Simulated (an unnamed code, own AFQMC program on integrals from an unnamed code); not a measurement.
# N2H (doublet): AFQMC on the coupled-cluster ladder at distance N1–N2 = 2.582 Å, cc-pVDZ, part 2 of 2

unnamed code, Gaussian basis, and an in-house AFQMC program on its integrals; all values are calculated; cc-pVDZ, frozen cores. The steps go on from the part before.

## 10. CCSDT(Q) on UHF

in.yaml reads:

```yaml
crystal:
  periodic: [false, false, false]
  atoms:
    - {symbol: N, position_ang: [0.000000, -0.251172, 1.203726]}
    - {symbol: N, position_ang: [0.000000, 0.209144, -1.336910]}
    - {symbol: H, position_ang: [0.000000, 0.584035, 1.850771]}
basis:
  gaussian: {orbitals: cc-pVDZ}
magnetization: {spin_polarized: true, initial_magnetization: 1}
correlation: {method: ccsdt_q, electrons: outside_noble_gas}
```

Launch:

```sh
> dft run in.yaml --threads 1 --pin off --events-out ev --progress --plain --max-ram 1382MiB
```

The program printed:

```text
Functional definition: HF
  name "HF"
  cite "Fock, Z. Phys. 61, 126 (1930) doi:10.1007/BF01340294"
  parent pbe
  exchange = exact_x
  correlation = 0
564 factors; integrals over basis functions are off by at most 1.6e-7 eV
mean field evaluation 1: about -2948.4997 eV, gradient 4.8e1 eV
mean field evaluation 2: about -2948.5004 eV, gradient 4.8e1 eV
mean field evaluation 4: about -2964.1831 eV, gradient 1.2e1 eV
mean field evaluation 8: about -2969.0599 eV, gradient 1.0e0 eV
mean field evaluation 16: about -2969.1057 eV, gradient 1.8e-1 eV
mean field evaluation 32: about -2973.2014 eV, gradient 6.7e-3 eV
mean field evaluation 64: about -2969.0591 eV, gradient 1.0e0 eV
mean field evaluation 96: about -2973.1988 eV, gradient 7.1e-2 eV
mean field evaluation 128: about -2974.0313 eV, gradient 1.3e-1 eV
mean field evaluation 160: about -2973.9779 eV, gradient 1.0e-1 eV
mean field evaluation 192: about -2974.0332 eV, gradient 1.8e-1 eV
mean field evaluation 224: about -2973.9641 eV, gradient 2.8e-1 eV
mean field evaluation 256: about -2974.0320 eV, gradient 3.5e-1 eV
mean field evaluation 288: about -2972.7259 eV, gradient 7.0e0 eV
mean field evaluation 320: about -2973.1627 eV, gradient 1.0e-2 eV
mean field evaluation 352: about -2973.1866 eV, gradient 1.6e-1 eV
mean field -2975.68873258 eV, -109.3545439281 hartree, gradient 1.8e-6 eV, S^2 2.741856; 10 other end points of the search recorded, 0 dependent functions left out
determinant -2975.68873258 eV, -109.3545439281 hartree, with singles and doubles -2981.49103955 eV, -109.5677747763 hartree
determinant -2974.04893162 eV, -109.2942823544 hartree, with singles and doubles -2980.40069796 eV, -109.5277054618 hartree
determinant -2974.03165592 eV, -109.2936474841 hartree, with singles and doubles -2980.43096672 eV, -109.5288178184 hartree
determinant -2973.20137181 eV, -109.2631351056 hartree, with singles and doubles -2979.78743344 eV, -109.5051684063 hartree
determinant -2973.17333654 eV, -109.2621048284 hartree, with singles and doubles -2979.80908905 eV, -109.5059642356 hartree
determinant -2973.16264236 eV, -109.2617118248 hartree, with singles and doubles -2979.83202133 eV, -109.5068069812 hartree
determinant -2969.12464330 eV, -109.1133180963 hartree, with singles and doubles -2976.19499808 eV, -109.3731488418 hartree
2 core orbitals not correlated: weight in the atoms' cores, before any rotation towards them, 1.000 or more for the frozen orbitals, at most 0.000 for the correlated occupied ones
reference -2975.68873258 eV, -109.3545439281 hartree; 6, 5 occupied and 25, 26 virtual orbitals, 564 factors
second order -4.81839233 eV of doubles, -0.00000000 eV of singles
cycle   1  -5.56334317 eV  change   -7.4e-1 eV  update   5.0e-2
cycle   2  -5.85046878 eV  change   -2.9e-1 eV  update   1.9e-2
cycle   3  -5.87811909 eV  change   -2.8e-2 eV  update   8.4e-3
cycle   4  -5.88065851 eV  change   -2.5e-3 eV  update   4.7e-3
cycle   5  -5.88114074 eV  change   -4.8e-4 eV  update   3.2e-3
cycle   6  -5.88243000 eV  change   -1.3e-3 eV  update   2.6e-3
cycle   7  -5.88445003 eV  change   -2.0e-3 eV  update   2.1e-3
cycle   8  -5.88614956 eV  change   -1.7e-3 eV  update   1.8e-3
cycle   9  -5.88643013 eV  change   -2.8e-4 eV  update   1.6e-3
cycle  10  -5.88671114 eV  change   -2.8e-4 eV  update   1.5e-3
cycle  11  -5.88704700 eV  change   -3.4e-4 eV  update   1.4e-3
cycle  12  -5.88785352 eV  change   -8.1e-4 eV  update   1.3e-3
cycle  13  -5.88849184 eV  change   -6.4e-4 eV  update   1.3e-3
cycle  14  -5.88927645 eV  change   -7.8e-4 eV  update   1.2e-3
cycle  15  -5.88976185 eV  change   -4.9e-4 eV  update   1.2e-3
cycle  16  -5.89032273 eV  change   -5.6e-4 eV  update   1.1e-3
cycle  17  -5.89079743 eV  change   -4.7e-4 eV  update   1.1e-3
cycle  18  -5.89151961 eV  change   -7.2e-4 eV  update   1.1e-3
cycle  19  -5.89342364 eV  change   -1.9e-3 eV  update   1.0e-3
cycle  20  -5.89517670 eV  change   -1.8e-3 eV  update   9.5e-4
cycle  21  -5.89631921 eV  change   -1.1e-3 eV  update   8.9e-4
cycle  22  -5.89786694 eV  change   -1.5e-3 eV  update   8.3e-4
cycle  23  -5.89918716 eV  change   -1.3e-3 eV  update   7.0e-4
cycle  24  -5.90047187 eV  change   -1.3e-3 eV  update   6.2e-4
cycle  25  -5.90167351 eV  change   -1.2e-3 eV  update   4.7e-4
cycle  26  -5.90255463 eV  change   -8.8e-4 eV  update   3.9e-4
cycle  27  -5.90302524 eV  change   -4.7e-4 eV  update   3.1e-4
cycle  28  -5.90334047 eV  change   -3.2e-4 eV  update   2.6e-4
cycle  29  -5.90361483 eV  change   -2.7e-4 eV  update   2.1e-4
cycle  30  -5.90369767 eV  change   -8.3e-5 eV  update   1.6e-4
cycle  31  -5.90373024 eV  change   -3.3e-5 eV  update   1.5e-4
cycle  32  -5.90375494 eV  change   -2.5e-5 eV  update   1.3e-4
cycle  33  -5.90376597 eV  change   -1.1e-5 eV  update   1.2e-4
cycle  34  -5.90378381 eV  change   -1.8e-5 eV  update   1.1e-4
cycle  35  -5.90380276 eV  change   -1.9e-5 eV  update   9.9e-5
cycle  36  -5.90381086 eV  change   -8.1e-6 eV  update   9.5e-5
cycle  37  -5.90382838 eV  change   -1.8e-5 eV  update   9.0e-5
cycle  38  -5.90384886 eV  change   -2.0e-5 eV  update   8.6e-5
cycle  39  -5.90388713 eV  change   -3.8e-5 eV  update   8.4e-5
cycle  40  -5.90393700 eV  change   -5.0e-5 eV  update   8.1e-5
cycle  41  -5.90398865 eV  change   -5.2e-5 eV  update   8.1e-5
cycle  42  -5.90405867 eV  change   -7.0e-5 eV  update   7.7e-5
cycle  43  -5.90416054 eV  change   -1.0e-4 eV  update   7.5e-5
cycle  44  -5.90427766 eV  change   -1.2e-4 eV  update   7.0e-5
cycle  45  -5.90441081 eV  change   -1.3e-4 eV  update   6.2e-5
cycle  46  -5.90452391 eV  change   -1.1e-4 eV  update   5.7e-5
cycle  47  -5.90462531 eV  change   -1.0e-4 eV  update   5.0e-5
cycle  48  -5.90471879 eV  change   -9.3e-5 eV  update   4.4e-5
cycle  49  -5.90476882 eV  change   -5.0e-5 eV  update   3.5e-5
cycle  50  -5.90479498 eV  change   -2.6e-5 eV  update   2.9e-5
cycle  51  -5.90481125 eV  change   -1.6e-5 eV  update   2.7e-5
cycle  52  -5.90481631 eV  change   -5.1e-6 eV  update   2.5e-5
cycle  53  -5.90482355 eV  change   -7.2e-6 eV  update   2.0e-5
cycle  54  -5.90482842 eV  change   -4.9e-6 eV  update   1.6e-5
cycle  55  -5.90483463 eV  change   -6.2e-6 eV  update   1.5e-5
cycle  56  -5.90483840 eV  change   -3.8e-6 eV  update   1.4e-5
cycle  57  -5.90484091 eV  change   -2.5e-6 eV  update   1.2e-5
cycle  58  -5.90484460 eV  change   -3.7e-6 eV  update   1.1e-5
cycle  59  -5.90484881 eV  change   -4.2e-6 eV  update   1.0e-5
cycle  60  -5.90485313 eV  change   -4.3e-6 eV  update   9.6e-6
cycle  61  -5.90485730 eV  change   -4.2e-6 eV  update   9.2e-6
cycle  62  -5.90486232 eV  change   -5.0e-6 eV  update   9.3e-6
cycle  63  -5.90486537 eV  change   -3.1e-6 eV  update   9.0e-6
cycle  64  -5.90486965 eV  change   -4.3e-6 eV  update   8.6e-6
cycle  65  -5.90487478 eV  change   -5.1e-6 eV  update   8.6e-6
cycle  66  -5.90488198 eV  change   -7.2e-6 eV  update   8.5e-6
cycle  67  -5.90489099 eV  change   -9.0e-6 eV  update   7.9e-6
cycle  68  -5.90489880 eV  change   -7.8e-6 eV  update   7.4e-6
cycle  69  -5.90490537 eV  change   -6.6e-6 eV  update   6.8e-6
cycle  70  -5.90491223 eV  change   -6.9e-6 eV  update   6.4e-6
cycle  71  -5.90491789 eV  change   -5.7e-6 eV  update   6.2e-6
cycle  72  -5.90492626 eV  change   -8.4e-6 eV  update   5.9e-6
cycle  73  -5.90493552 eV  change   -9.3e-6 eV  update   4.8e-6
cycle  74  -5.90494446 eV  change   -8.9e-6 eV  update   4.4e-6
cycle  75  -5.90494814 eV  change   -3.7e-6 eV  update   4.3e-6
cycle  76  -5.90495020 eV  change   -2.1e-6 eV  update   2.8e-6
cycle  77  -5.90495266 eV  change   -2.5e-6 eV  update   2.6e-6
cycle  78  -5.90495455 eV  change   -1.9e-6 eV  update   2.2e-6
cycle  79  -5.90495623 eV  change   -1.7e-6 eV  update   1.8e-6
cycle  80  -5.90495814 eV  change   -1.9e-6 eV  update   1.7e-6
cycle  81  -5.90495982 eV  change   -1.7e-6 eV  update   1.6e-6
cycle  82  -5.90496084 eV  change   -1.0e-6 eV  update   1.8e-6
cycle  83  -5.90496124 eV  change   -4.0e-7 eV  update   1.3e-6
cycle  84  -5.90496177 eV  change   -5.3e-7 eV  update   1.2e-6
cycle  85  -5.90496236 eV  change   -5.9e-7 eV  update   1.2e-6
cycle  86  -5.90496293 eV  change   -5.6e-7 eV  update   1.2e-6
cycle  87  -5.90496351 eV  change   -5.9e-7 eV  update   1.0e-6
cycle  88  -5.90496509 eV  change   -1.6e-6 eV  update   9.8e-7
cycle  89  -5.90496739 eV  change   -2.3e-6 eV  update   8.1e-7
cycle  90  -5.90496923 eV  change   -1.8e-6 eV  update   6.9e-7
cycle  91  -5.90497094 eV  change   -1.7e-6 eV  update   5.4e-7
cycle  92  -5.90497235 eV  change   -1.4e-6 eV  update   4.3e-7
cycle  93  -5.90497323 eV  change   -8.9e-7 eV  update   4.2e-7
cycle  94  -5.90497369 eV  change   -4.6e-7 eV  update   2.7e-7
cycle  95  -5.90497409 eV  change   -4.0e-7 eV  update   2.2e-7
cycle  96  -5.90497424 eV  change   -1.5e-7 eV  update   2.2e-7
perturbative correction -0.01131321 eV, -0.0004157529 hartree
Total energy: -2981.60502004 eV, -109.5719634819 hartree
```

It took 28 s on 1 thread of AMD EPYC 7R43 (Zen 3), shared host; peak memory 0.26 GiB.

From the report: ⟨S²⟩ of the determinant 2.742 (pure doublet: 0.75); correlation -5.9163 eV; T1 0.016; largest double amplitude 0.12. The determinant is far from a pure spin state, so its energy mixes those of several spin states (harmless only where they are near-degenerate, as at dissociation).

## 11. Phaseless AFQMC, CISD trial on UHF

It reads the integrals that the CCSD(T) run on this determinant wrote.

Launch:

```sh
> afqmc ham --method phaseless --trial cisd --walkers 60 --populations 1 --least-time 40 --time-step 0.005 --steps-per-block 50 --equilibration-blocks 40 --max-blocks 300 --target-error 0.0008 --factor-cut 1e-05 --start spin_pure --seed 8351 --release-times 0.24,0.51,0.99,1.62,2.4 --release-step 0.03 --release-every 4 --taylor-order 6
```

The program printed:

```text
orbitals 31  electrons 6 5  factors 205 of 322
reference energy -109.35454315 Eh
CCSD correlation -0.21330026 Eh in 19 cycles, weight of the determinant in the CISD state 0.9256
energy of the start -109.555871 Eh
 block  time / (1/Eh)  mean weight  energy / Eh
     1     0.250  1.0023  -109.562006
     2     0.500  1.0032  -109.564851
     3     0.750  1.0007  -109.567812
     4     1.000  0.9976  -109.573622
     5     1.250  0.9994  -109.576573
     6     1.500  1.0006  -109.577108
     7     1.750  1.0022  -109.578268
     8     2.000  1.0005  -109.588149
     9     2.250  1.0025  -109.578843
    10     2.500  0.9975  -109.573925
    11     2.750  1.0010  -109.573786
    16     4.000  0.9986  -109.571730
    21     5.250  0.9971  -109.569163
    26     6.500  1.0009  -109.568878
    31     7.750  1.0008  -109.574150
    36     9.000  1.0024  -109.573750
    41    10.250  1.0009  -109.570864
    46    11.500  1.0002  -109.570579
    51    12.750  0.9978  -109.575897
    56    14.000  0.9988  -109.572692
    61    15.250  1.0002  -109.571086
    66    16.500  1.0024  -109.570102
    71    17.750  1.0010  -109.569451
    76    19.000  1.0031  -109.572981
    81    20.250  1.0029  -109.577354
    86    21.500  0.9980  -109.576656
    91    22.750  1.0009  -109.570598
    96    24.000  0.9979  -109.573866
   101    25.250  0.9973  -109.571037
   106    26.500  1.0001  -109.571469
   111    27.750  0.9974  -109.578261
   116    29.000  1.0005  -109.580642
   121    30.250  1.0000  -109.576257
   126    31.500  0.9996  -109.572640
   131    32.750  1.0020  -109.572563
   136    34.000  1.0002  -109.571256
   141    35.250  1.0004  -109.572142
   146    36.500  1.0003  -109.570538
   151    37.750  0.9995  -109.571974
   156    39.000  0.9968  -109.574492
   161    40.250  0.9990  -109.570792
   166    41.500  0.9993  -109.574144
   171    42.750  0.9977  -109.581163
   176    44.000  1.0004  -109.573205
   181    45.250  0.9980  -109.574343
   186    46.500  1.0015  -109.573087
   191    47.750  1.0008  -109.574639
   196    49.000  0.9999  -109.566089
blocks merged  error / Eh  count
     1  0.000244  160
     2  0.000286  80
     4  0.000274  40
     8  0.000307  20
    16  0.000338  10
released: time / (1/Eh)  energy / Eh  error  mean overlap
  0.24  -109.572843  0.000451  1.0062
  0.51  -109.572549  0.000290  1.0129
  0.99  -109.573780  0.000481  1.0067
  1.62  -109.573270  0.000505  1.0079
  2.40  -109.571500  0.000785  1.0682
energy -109.572638 +/- 0.000307 Eh
```

Energy -2981.6234 ± 0.0084 eV. Caveats: constraint bias not in the error.

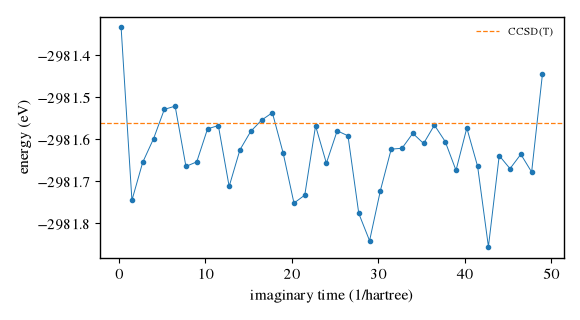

Block energies along the walk.

## 12. Phaseless AFQMC, single-determinant trial on UHF

It reads the integrals that the CCSD(T) run on this determinant wrote.

Launch:

```sh
> afqmc ham --method phaseless --trial hf --walkers 120 --populations 1 --least-time 40 --time-step 0.005 --steps-per-block 20 --equilibration-blocks 160 --max-blocks 600 --target-error 0.0024000000000000002 --factor-cut 1e-05 --start spin_pure --seed 1977 --taylor-order 6
```

The program printed:

```text
orbitals 31  electrons 6 5  factors 205 of 322
reference energy -109.35454315 Eh
CCSD correlation -0.21330026 Eh in 19 cycles, weight of the determinant in the CISD state 0.9256
energy of the start -109.358997 Eh
 block  time / (1/Eh)  mean weight  energy / Eh
     1     0.100  1.0011  -109.416327
     2     0.200  1.0021  -109.457549
     3     0.300  1.0015  -109.492726
     4     0.400  1.0042  -109.516618
     5     0.500  1.0018  -109.529523
     6     0.600  1.0000  -109.546889
     7     0.700  0.9994  -109.540056
     8     0.800  1.0035  -109.546457
     9     0.900  0.9993  -109.568946
    10     1.000  1.0014  -109.584615
    15     1.500  1.0013  -109.566781
    29     2.900  1.0001  -109.570604
    43     4.300  0.9998  -109.605962
    57     5.700  0.9997  -109.590211
    71     7.100  1.0015  -109.566103
    85     8.500  1.0004  -109.581039
    99     9.900  1.0006  -109.558523
   113    11.300  1.0004  -109.576688
   127    12.700  0.9988  -109.575926
   141    14.100  0.9989  -109.572315
   155    15.500  0.9999  -109.572011
   169    16.900  1.0005  -109.557662
   183    18.300  1.0014  -109.579802
   197    19.700  1.0001  -109.573920
   211    21.100  0.9979  -109.567070
   225    22.500  0.9994  -109.584747
   239    23.900  1.0022  -109.584628
   253    25.300  0.9990  -109.580251
   267    26.700  0.9995  -109.555732
   281    28.100  0.9996  -109.556045
   295    29.500  1.0010  -109.572477
   309    30.900  0.9985  -109.553254
   323    32.300  1.0008  -109.572627
   337    33.700  0.9995  -109.564097
   351    35.100  1.0013  -109.583614
   365    36.500  1.0005  -109.561311
   379    37.900  1.0035  -109.567376
   393    39.300  1.0000  -109.560502
   407    40.700  0.9975  -109.564333
   421    42.100  1.0004  -109.568876
   435    43.500  1.0020  -109.566349
   449    44.900  0.9998  -109.571386
   463    46.300  1.0017  -109.566511
   477    47.700  1.0005  -109.585077
   491    49.100  0.9995  -109.551740
   505    50.500  1.0014  -109.593667
   519    51.900  0.9987  -109.593643
   533    53.300  0.9998  -109.548128
   547    54.700  1.0006  -109.571679
blocks merged  error / Eh  count
     1  0.000712  400
     2  0.000928  200
     4  0.001195  100
     8  0.001424  50
    16  0.001718  25
    32  0.001788  12
energy -109.570957 +/- 0.001718 Eh
```

Energy -2981.5776 ± 0.0467 eV. Caveats: constraint bias not in the error.

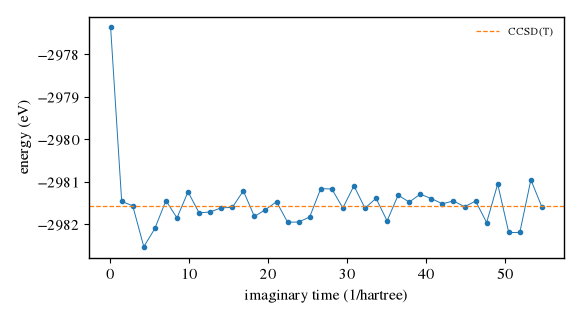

Block energies along the walk.

## 13. AFQMC on the ladder

On the UHF determinant, counted from CCSDT(Q) (a yardstick, not exact):

```csv
level,energy (eV),from CCSDT(Q) (meV),statistical error (meV)
HF,-2975.6887,+5916.3,
MP2,-2980.5071,+1097.9,
CCSD,-2981.4929,+112.1,
CCSD(T),-2981.5616,+43.5,
CCSDT(Q),-2981.6050,0.0,
"Phaseless AFQMC, CISD trial, step 0.005, 60 walkers",-2981.6234,-18.3,8.4
"Phaseless AFQMC, single-determinant trial, step 0.005, 120 walkers",-2981.5776,+27.4,46.7
```

The functionals' totals stand on their own zeros and serve differences with other points: PBE -2984.425 eV; r2SCAN -2986.924 eV; PBE0 -2984.959 eV; B3LYP -2988.290 eV; wB97M-V -2987.313 eV; B2PLYP -2985.723 eV.

## 14. Summary of results

What follows sums up all 2 parts.

| quantity | value |
| --- | --- |
| CCSD(T) on UHF from CCSDT(Q) | +43.5 meV |
| Phaseless AFQMC, CISD trial on UHF from CCSDT(Q) | -18.3 ± 8.4 meV |
| Phaseless AFQMC, single-determinant trial on UHF from CCSDT(Q) | +27.4 ± 46.7 meV |

On UHF the phaseless walk with the CISD trial lies -18.3 meV from CCSDT(Q), within three error bars. Error bars are statistical and leave out the constraint, the time step and what remains of the start.
